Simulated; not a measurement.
**C₃H₉ClS₃Sn: a spread of methods and bases**

How do the results and run time of C₃H₉ClS₃Sn respond when the settings are drawn wide?

The runs use an electronic-structure code, Gaussian basis; the settings change from run to run.

## 1. The geometry

The structure was relaxed beforehand with PBE0-D4 in a triple-zeta def2 set. Sn takes a core potential in def2 sets; no spin-orbit term is included.

SMILES `C[S][Sn]([Cl])([S]C)[S]C`, 17 atoms, charge 0, spin multiplicity 1.

Atoms are counted from 1 here; the program's logs count them from 0.

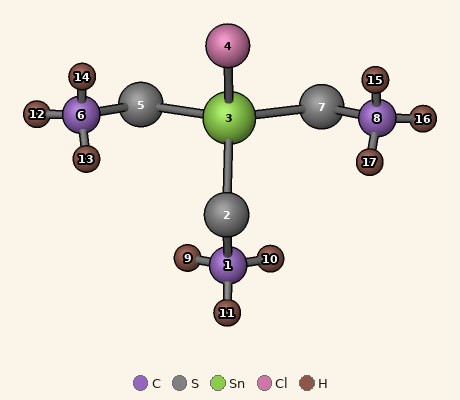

The structure; carbon purple, sulfur grey, tin green, chlorine pink, hydrogen brown; atoms are numbered from 1 in the order of the file.

## 2. rPW86-PBE/ANO-RCC-VTZP

Options: rVV10 dispersion.

in.yaml reads:

```yaml
crystal:
  periodic: [false, false, false]
  atoms:
    - {symbol: C, position_ang: [-0.638483, 2.187864, -0.747492]}
    - {symbol: S, position_ang: [-1.043002, 1.214582, 0.735931]}
    - {symbol: Sn, position_ang: [0.239552, -0.726283, 0.202325]}
    - {symbol: Cl, position_ang: [-0.169105, -2.121035, 2.032423]}
    - {symbol: S, position_ang: [2.557373, -0.232792, 0.043281]}
    - {symbol: C, position_ang: [2.778606, 0.490752, 1.698161]}
    - {symbol: S, position_ang: [-0.513412, -1.753567, -1.802517]}
    - {symbol: C, position_ang: [-2.250876, -2.003094, -1.322998]}
    - {symbol: H, position_ang: [0.430770, 2.388809, -0.810201]}
    - {symbol: H, position_ang: [-0.975531, 1.686629, -1.654574]}
    - {symbol: H, position_ang: [-1.171510, 3.133234, -0.646083]}
    - {symbol: H, position_ang: [3.803084, 0.861376, 1.730213]}
    - {symbol: H, position_ang: [2.093531, 1.322181, 1.862301]}
    - {symbol: H, position_ang: [2.646459, -0.262576, 2.473481]}
    - {symbol: H, position_ang: [-2.331956, -2.733267, -0.519053]}
    - {symbol: H, position_ang: [-2.755471, -2.388475, -2.208903]}
    - {symbol: H, position_ang: [-2.718930, -1.064838, -1.026196]}
basis:
  gaussian: {orbitals: ANO-RCC-VTZP}
hamiltonian: {xc: {name: rPW86-PBE}, dispersion: rvv10}
output: {forces: true}
```

Started as:

```bash
> dft run in.yaml --threads 4 --pin off --events-out ev --progress --plain --max-ram 46080MiB --backend cuda --devices 0, --max-vram 37GiB
```

What it wrote:

```text
Functional definition: rPW86-PBE+rVV10
  name "rPW86-PBE+rVV10"
  cite "Murray, Lee & Langreth, J. Chem. Theory Comput. 5, 2754 (2009) doi:10.1021/ct900365q"
  cite "Perdew, Burke & Ernzerhof, Phys. Rev. Lett. 77, 3865 (1996) doi:10.1103/PhysRevLett.77.3865"
  cite "Vydrov & Van Voorhis, J. Chem. Phys. 133, 244103 (2010) doi:10.1063/1.3521275"
  cite "Sabatini, Gorni & de Gironcoli, Phys. Rev. B 87, 041108(R) (2013) doi:10.1103/PhysRevB.87.041108"
  parent "pbe"
  exchange = rpw86_x
  correlation = pbe_c + rvv10(6.3, 0.0093)
3135 factors; their error is unknown
mean field evaluation 1: about -216546.8383 eV, gradient 1.0e2 eV
mean field evaluation 2: about -216502.3930 eV, gradient 1.5e2 eV
mean field evaluation 4: about -216569.0753 eV, gradient 1.4e1 eV
mean field evaluation 8: about -216569.6512 eV, gradient 3.1e-1 eV
mean field evaluation 16: about -216569.5188 eV, gradient 1.3e-3 eV
mean field -216569.51882083 eV, -7958.7830205733 hartree, gradient 4.0e-5 eV, S^2 0.000000; 0 other end points of the search recorded, 0 dependent functions left out
the calculation of the forces begins
reference -216569.51903557 eV, -7958.7830284648 hartree; 71, 71 occupied and 349, 349 virtual orbitals, 3135 factors
Total energy: -216569.51903557 eV, -7958.7830284648 hartree
Relativity: scalar
Atom 0 at    -0.638483     2.187864    -0.747492 Å, force     0.078688     0.222356    -0.314974 eV/Å
Atom 1 at    -1.043002     1.214582     0.735931 Å, force    -0.456013     0.216987     0.580017 eV/Å
Atom 2 at     0.239552    -0.726283     0.202325 Å, force     0.050855     0.031906    -0.108947 eV/Å
Atom 3 at    -0.169105    -2.121035     2.032423 Å, force    -0.130363    -0.400022     0.546180 eV/Å
Atom 4 at     2.557373    -0.232792     0.043281 Å, force     0.553857    -0.082713    -0.528293 eV/Å
Atom 5 at     2.778606     0.490752     1.698161 Å, force     0.058181     0.155486     0.354767 eV/Å
Atom 6 at    -0.513412    -1.753567    -1.802517 Å, force     0.311334    -0.201390    -0.672590 eV/Å
Atom 7 at    -2.250876    -2.003094    -1.322998 Å, force    -0.376294    -0.060633     0.092866 eV/Å
Atom 8 at     0.430770     2.388809    -0.810201 Å, force     0.108853     0.028589    -0.022109 eV/Å
Atom 9 at    -0.975531     1.686629    -1.654574 Å, force    -0.027735    -0.040061    -0.103770 eV/Å
Atom 10 at    -1.171510     3.133234    -0.646083 Å, force    -0.048411     0.092799     0.004109 eV/Å
Atom 11 at     3.803084     0.861376     1.730213 Å, force     0.095133     0.035306     0.008373 eV/Å
Atom 12 at     2.093531     1.322181     1.862301 Å, force    -0.064682     0.088499     0.034919 eV/Å
Atom 13 at     2.646459    -0.262576     2.473481 Å, force    -0.011312    -0.065715     0.090580 eV/Å
Atom 14 at    -2.331956    -2.733267    -0.519053 Å, force    -0.024888    -0.072773     0.082642 eV/Å
Atom 15 at    -2.755471    -2.388475    -2.208903 Å, force    -0.051372    -0.037570    -0.079122 eV/Å
Atom 16 at    -2.718930    -1.064838    -1.026196 Å, force    -0.065832     0.088949     0.035350 eV/Å
Dipole moment:    -0.092234     0.424743    -0.197727 e Å
```

Run time: 9.6 s. Hardware: 1 × H100 (card shared with other runs) with 4 threads of AMD EPYC 7R13, shared host; peak host memory 1.4 GiB.

Largest force 0.770 eV/Å, dipole 2.29 D.

## 3. RPA/def2-SVPD

Set apart from the defaults: high accuracy.

Changes to in.yaml since step 2:

```diff
@@ -21,4 +21,5 @@
 basis:
-  gaussian: {orbitals: ANO-RCC-VTZP}
-hamiltonian: {xc: {name: rPW86-PBE}, dispersion: rvv10}
-output: {forces: true}
+  gaussian: {orbitals: def2-SVPD}
+hamiltonian: {xc: {name: HF}}
+correlation: {method: rpa}
+accuracy: high
```

Launched as before.

What it wrote:

```text
Functional definition: HF
  name "HF"
  cite "Fock, Z. Phys. 61, 126 (1930) doi:10.1007/BF01340294"
  parent pbe
  exchange = exact_x
  correlation = 0
5478 factors; integrals over basis functions are off by at most 1.5e-8 eV
mean field evaluation 1: about -53979.0294 eV, gradient 3.1e1 eV
mean field evaluation 2: about -53979.2588 eV, gradient 3.2e1 eV
mean field evaluation 4: about -53982.5195 eV, gradient 4.5e0 eV
mean field evaluation 8: about -53982.6053 eV, gradient 2.1e-1 eV
mean field evaluation 16: about -53982.6057 eV, gradient 2.0e-8 eV
mean field -53982.60565014 eV, -1983.8241669182 hartree, gradient 2.0e-8 eV, S^2 0.000000; 0 other end points of the search recorded, 0 dependent functions left out
27 core orbitals not correlated: weight in the atoms' cores, before any rotation towards them, 1.000 or more for the frozen orbitals, at most 0.000 for the correlated occupied ones
reference -53982.60565014 eV, -1983.8241669182 hartree; 30, 30 occupied and 215, 215 virtual orbitals, 5478 factors
Total energy: -54018.28995754 eV, -1985.1355410275 hartree
```

Run time: 7.5 s. Hardware: 1 × H100 (card shared with other runs) with 4 threads of AMD EPYC 7R13, shared host; peak host memory 2.7 GiB.

## 4. CAM-B3LYP/def2-TZVP

Options: D3(BJ) with three-body dispersion, high accuracy.

Changes to in.yaml since step 3:

```diff
@@ -21,5 +21,5 @@
 basis:
-  gaussian: {orbitals: def2-SVPD}
-hamiltonian: {xc: {name: HF}}
-correlation: {method: rpa}
+  gaussian: {orbitals: def2-TZVP}
+hamiltonian: {xc: {name: CAM-B3LYP}, dispersion: d3bjatm}
 accuracy: high
+output: {forces: true}
```

The command is unchanged.

What it wrote:

```text
Functional definition: CAM-B3LYP
  name "CAM-B3LYP"
  cite "Yanai, Tew & Handy, Chem. Phys. Lett. 393, 51 (2004) doi:10.1016/j.cplett.2004.06.011"
  cite "Iikura, Tsuneda, Yanai & Hirao, J. Chem. Phys. 115, 3540 (2001) doi:10.1063/1.1383587"
  cite "Becke, Phys. Rev. A 38, 3098 (1988) doi:10.1103/PhysRevA.38.3098"
  cite "Lee, Yang & Parr, Phys. Rev. B 37, 785 (1988) doi:10.1103/PhysRevB.37.785"
  cite "Vosko, Wilk & Nusair, Can. J. Phys. 58, 1200 (1980) doi:10.1139/p80-159"
  parameter alpha = 0.19
  parameter beta = 0.46
  parameter omega = 0.33/bohr
  parameter ac = 0.81
  # Exact exchange under (alpha + beta erf(omega r))/r, Becke's under what is left of 1/r.
  exchange = (1 - alpha - beta)*b88_x + beta*b88_x_sr(omega) + alpha*exact_x + beta*exact_x_lr(omega)
  correlation = (1 - ac)*vwn5_c + ac*lyp_c
6420 factors; integrals over basis functions are off by at most 1.2e-7 eV
967 factors; integrals over basis functions are off by at most 2.6e-9 eV
mean field evaluation 1: about -54114.9644 eV, gradient 6.0e1 eV
mean field evaluation 2: about -54114.9926 eV, gradient 5.8e1 eV
mean field evaluation 4: about -54122.8676 eV, gradient 1.9e0 eV
mean field evaluation 8: about -54123.1261 eV, gradient 2.9e-1 eV
mean field evaluation 16: about -54123.1263 eV, gradient 1.5e-4 eV
mean field -54123.12632406 eV, -1988.9882064367 hartree, gradient 4.6e-8 eV, S^2 0.000000; 0 other end points of the search recorded, 0 dependent functions left out
the calculation of the forces begins
reference -54123.12635210 eV, -1988.9882074670 hartree; 57, 57 occupied and 288, 288 virtual orbitals, 6420 factors
Total energy: -54123.74627778 eV, -1989.0109893155 hartree
Atom 0 at    -0.638483     2.187864    -0.747492 Å, force    -0.001580     0.100222    -0.079967 eV/Å
Atom 1 at    -1.043002     1.214582     0.735931 Å, force     0.013407    -0.064666     0.029248 eV/Å
Atom 2 at     0.239552    -0.726283     0.202325 Å, force     0.012321     0.003762    -0.021246 eV/Å
Atom 3 at    -0.169105    -2.121035     2.032423 Å, force     0.002594    -0.015117     0.007433 eV/Å
Atom 4 at     2.557373    -0.232792     0.043281 Å, force    -0.048630    -0.034639    -0.044361 eV/Å
Atom 5 at     2.778606     0.490752     1.698161 Å, force     0.060068     0.061227     0.097793 eV/Å
Atom 6 at    -0.513412    -1.753567    -1.802517 Å, force     0.067428     0.023293     0.027555 eV/Å
Atom 7 at    -2.250876    -2.003094    -1.322998 Å, force    -0.126581    -0.031564    -0.015496 eV/Å
Atom 8 at     0.430770     2.388809    -0.810201 Å, force    -0.086409    -0.007981    -0.007365 eV/Å
Atom 9 at    -0.975531     1.686629    -1.654574 Å, force     0.031295     0.050498     0.063795 eV/Å
Atom 10 at    -1.171510     3.133234    -0.646083 Å, force     0.051701    -0.065814    -0.030645 eV/Å
Atom 11 at     3.803084     0.861376     1.730213 Å, force    -0.083448    -0.022427     0.021761 eV/Å
Atom 12 at     2.093531     1.322181     1.862301 Å, force     0.063046    -0.066150     0.000173 eV/Å
Atom 13 at     2.646459    -0.262576     2.473481 Å, force     0.010700     0.067826    -0.049313 eV/Å
Atom 14 at    -2.331956    -2.733267    -0.519053 Å, force    -0.008352     0.058442    -0.060206 eV/Å
Atom 15 at    -2.755471    -2.388475    -2.208903 Å, force     0.018158     0.027305     0.083253 eV/Å
Atom 16 at    -2.718930    -1.064838    -1.026196 Å, force     0.024282    -0.084216    -0.022414 eV/Å
Dipole moment:    -0.094524     0.422990    -0.192520 e Å
```

Run time: 9.5 s. Hardware: 1 × H100 (card shared with other runs) with 4 threads of AMD EPYC 7R13, shared host; peak host memory 1.6 GiB.

Largest force 0.131 eV/Å, dipole 2.28 D.

## 5. B97/def2-SVP

This run has multiplicity 3, density fitting with def2-universal-jkfit.

Changes to in.yaml since step 4:

```diff
@@ -21,5 +21,4 @@
 basis:
-  gaussian: {orbitals: def2-TZVP}
-hamiltonian: {xc: {name: CAM-B3LYP}, dispersion: d3bjatm}
-accuracy: high
-output: {forces: true}
+  gaussian: {orbitals: def2-SVP, fitting: {mean_field: def2-universal-jkfit}}
+magnetization: {spin_polarized: true, initial_magnetization: 2}
+hamiltonian: {xc: {name: B97}}
```

Started as:

```bash
> dft run in.yaml --threads 4 --pin off --events-out ev --progress --plain --max-ram 46080MiB --backend cpu
```

What it wrote:

```text
Functional definition: B97
  name "B97"
  cite "Becke, J. Chem. Phys. 107, 8554 (1997) doi:10.1063/1.475007"
  parameter cx = 0.1943
  parameter cx0 = 0.8094
  parameter cx1 = 0.5073
  parameter cx2 = 0.7481
  parameter css0 = 0.1737
  parameter css1 = 2.3487
  parameter css2 = -2.4868
  parameter cos0 = 0.9454
  parameter cos1 = 0.7471
  parameter cos2 = -4.5961
  exchange = spin_sum(e_x_unif_s*poly(b97_u_x, cx0, cx1, cx2)) + cx*exact_x
  correlation = spin_sum(e_c_pw_same_spin*poly(b97_u_same, css0, css1, css2))
      + integral(e_c_pw_opposite_spin*poly(b97_u_opposite, cos0, cos1, cos2))
1117 factors; integrals over basis functions are off by at most 2.4e-1 eV
mean field evaluation 1: about -54085.7817 eV, gradient 4.3e1 eV
mean field evaluation 2: about -54077.6939 eV, gradient 5.5e1 eV
mean field evaluation 4: about -54093.5340 eV, gradient 1.2e1 eV
mean field evaluation 8: about -54094.7537 eV, gradient 5.0e-1 eV
mean field evaluation 16: about -54094.7587 eV, gradient 5.1e-3 eV
mean field evaluation 32: about -54094.4363 eV, gradient 4.3e0 eV
mean field evaluation 64: about -54093.5017 eV, gradient 1.2e1 eV
mean field -54094.75871847 eV, -1987.9457161594 hartree, gradient 2.2e-5 eV, S^2 2.006675; 10 other end points of the search recorded, 0 dependent functions left out
reference -54094.75874781 eV, -1987.9457172376 hartree; 58, 56 occupied and 127, 129 virtual orbitals, 1117 factors
Total energy: -54094.75874781 eV, -1987.9457172376 hartree
```

Run time: 72 s. Hardware: 4 threads of AMD EPYC 7R13, shared host; peak memory 1.6 GiB.

⟨S²⟩ 2.007.

## 6. wPBEh/def2-TZVP

Changes to in.yaml since step 5:

```diff
@@ -21,4 +21,3 @@
 basis:
-  gaussian: {orbitals: def2-SVP, fitting: {mean_field: def2-universal-jkfit}}
-magnetization: {spin_polarized: true, initial_magnetization: 2}
-hamiltonian: {xc: {name: B97}}
+  gaussian: {orbitals: def2-TZVP}
+hamiltonian: {xc: {name: wPBEh}}
```

Started as:

```bash
> dft run in.yaml --threads 4 --pin off --events-out ev --progress --plain --max-ram 46080MiB --backend cuda --devices 0, --max-vram 37GiB
```

What it wrote:

```text
Functional definition: wPBEh
  name "wPBEh"
  cite "Heyd, Scuseria & Ernzerhof, J. Chem. Phys. 118, 8207 (2003) doi:10.1063/1.1564060"
  cite "Krukau, Vydrov, Izmaylov & Scuseria, J. Chem. Phys. 125, 224106 (2006) doi:10.1063/1.2404663"
  cite "Heyd & Scuseria, J. Chem. Phys. 120, 7274 (2004) doi:10.1063/1.1668634"
  cite "Ernzerhof & Perdew, J. Chem. Phys. 109, 3313 (1998) doi:10.1063/1.476928"
  cite "Perdew, Burke & Ernzerhof, Phys. Rev. Lett. 77, 3865 (1996) doi:10.1103/PhysRevLett.77.3865"
  parent pbe
  parameter a = 0.25
  parameter omega = 0.11/bohr
  exchange = wpbe_x - a*pbe_x_sr(omega) + a*exact_x_sr(omega)
  correlation = pbe_c
2478 factors; their error is unknown
151 factors; integrals over basis functions are off by at most 2.5e-7 eV
mean field evaluation 1: about -54094.3067 eV, gradient 7.5e1 eV
mean field evaluation 2: about -54082.6216 eV, gradient 9.6e1 eV
mean field evaluation 4: about -54107.2595 eV, gradient 5.1e0 eV
mean field evaluation 8: about -54107.3403 eV, gradient 2.4e-1 eV
mean field evaluation 16: about -54107.4973 eV, gradient 4.0e-4 eV
mean field -54107.49732086 eV, -1988.4138511628 hartree, gradient 5.0e-5 eV, S^2 0.000000; 0 other end points of the search recorded, 0 dependent functions left out
reference -54107.49737540 eV, -1988.4138531668 hartree; 57, 57 occupied and 288, 288 virtual orbitals, 2478 factors
Total energy: -54107.49737540 eV, -1988.4138531668 hartree
```

Run time: 2.1 s. Hardware: 1 × H100 (card shared with other runs) with 4 threads of AMD EPYC 7R13, shared host; peak host memory 1 GiB.

## 7. PBE0-DH/def2-TZVPD

This run has a grid of angular degree 11, the search for lower states set to off.

Changes to in.yaml since step 6:

```diff
@@ -21,3 +21,5 @@
 basis:
-  gaussian: {orbitals: def2-TZVP}
-hamiltonian: {xc: {name: wPBEh}}
+  gaussian: {orbitals: def2-TZVPD, final_grid: {core_spheres: 5, valence_spheres: 4, degree: 11}}
+hamiltonian: {xc: {name: PBE0-DH}}
+scf: {lower_state_search: off}
+output: {forces: true}
```

Same command.

What it wrote:

```text
Functional definition: PBE0-DH
  name "PBE0-DH"
  cite "Brémond & Adamo, J. Chem. Phys. 135, 024106 (2011) doi:10.1063/1.3604569"
  cite "Perdew, Burke & Ernzerhof, Phys. Rev. Lett. 77, 3865 (1996) doi:10.1103/PhysRevLett.77.3865"
  parameter a = 1/2
  parameter c = 1/8
  exchange = (1 - a)*pbe_x + a*exact_x
  correlation = (1 - c)*pbe_c + c*(mp2_os + mp2_ss)
these checks for a lower state are left out or cut short: starts, cluster_reference, orbital_swaps, neighbouring_geometries, increment
2993 factors; integrals over basis functions are off by at most 9.1e-4 eV
mean field evaluation 1: about -54088.5667 eV, gradient 5.3e1 eV
mean field evaluation 2: about -54089.0771 eV, gradient 5.3e1 eV
mean field evaluation 4: about -54095.2895 eV, gradient 6.4e0 eV
mean field evaluation 8: about -54095.3974 eV, gradient 7.5e-1 eV
mean field evaluation 16: about -54095.3988 eV, gradient 3.3e-4 eV
mean field -54095.39883525 eV, -1987.9692400170 hartree, gradient 8.5e-6 eV, S^2 0.000000; 0 other end points of the search recorded, 0 dependent functions left out
27 core orbitals not correlated: weight in the atoms' cores, before any rotation towards them, 1.000 or more for the frozen orbitals, at most 0.000 for the correlated occupied ones
reference -54095.39886944 eV, -1987.9692412736 hartree; 30, 30 occupied and 375, 375 virtual orbitals, 2993 factors
second order -51.96106320 eV of doubles, -0.00000000 eV of singles
the calculation of the forces begins
Total energy: -54101.89400234 eV, -1988.2079330052 hartree
Atom 0 at    -0.638483     2.187864    -0.747492 Å, force     0.011684     0.098578    -0.098107 eV/Å
Atom 1 at    -1.043002     1.214582     0.735931 Å, force     0.135628    -0.017459    -0.215251 eV/Å
Atom 2 at     0.239552    -0.726283     0.202325 Å, force     0.017014    -0.028451    -0.004234 eV/Å
Atom 3 at    -0.169105    -2.121035     2.032423 Å, force     0.052935     0.054051    -0.132088 eV/Å
Atom 4 at     2.557373    -0.232792     0.043281 Å, force    -0.126705     0.066884     0.208472 eV/Å
Atom 5 at     2.778606     0.490752     1.698161 Å, force     0.050183     0.028735     0.106050 eV/Å
Atom 6 at    -0.513412    -1.753567    -1.802517 Å, force    -0.164109     0.047320     0.188072 eV/Å
Atom 7 at    -2.250876    -2.003094    -1.322998 Å, force    -0.112082    -0.050274     0.008812 eV/Å
Atom 8 at     0.430770     2.388809    -0.810201 Å, force    -0.145885    -0.070151     0.029431 eV/Å
Atom 9 at    -0.975531     1.686629    -1.654574 Å, force     0.056042     0.031545     0.150397 eV/Å
Atom 10 at    -1.171510     3.133234    -0.646083 Å, force     0.035981    -0.113498     0.035295 eV/Å
Atom 11 at     3.803084     0.861376     1.730213 Å, force    -0.098863    -0.053216    -0.046827 eV/Å
Atom 12 at     2.093531     1.322181     1.862301 Å, force     0.069921    -0.125375    -0.032959 eV/Å
Atom 13 at     2.646459    -0.262576     2.473481 Å, force    -0.023990     0.081875    -0.147563 eV/Å
Atom 14 at    -2.331956    -2.733267    -0.519053 Å, force     0.064828     0.126251    -0.093448 eV/Å
Atom 15 at    -2.755471    -2.388475    -2.208903 Å, force     0.092547     0.040680     0.068484 eV/Å
Atom 16 at    -2.718930    -1.064838    -1.026196 Å, force     0.084871    -0.117494    -0.024535 eV/Å
Dipole moment:    -0.099109     0.429544    -0.190366 e Å
Checks for a lower state left out: starts, cluster_reference, orbital_swaps, neighbouring_geometries, increment
```

Wall time 5.5 s (1 × H100 (card shared with other runs) with 4 threads of AMD EPYC 7R13, shared host); peak host memory 3.5 GiB.

Largest force 0.255 eV/Å, dipole 2.31 D.

(Part 1 of 2 ends here.)
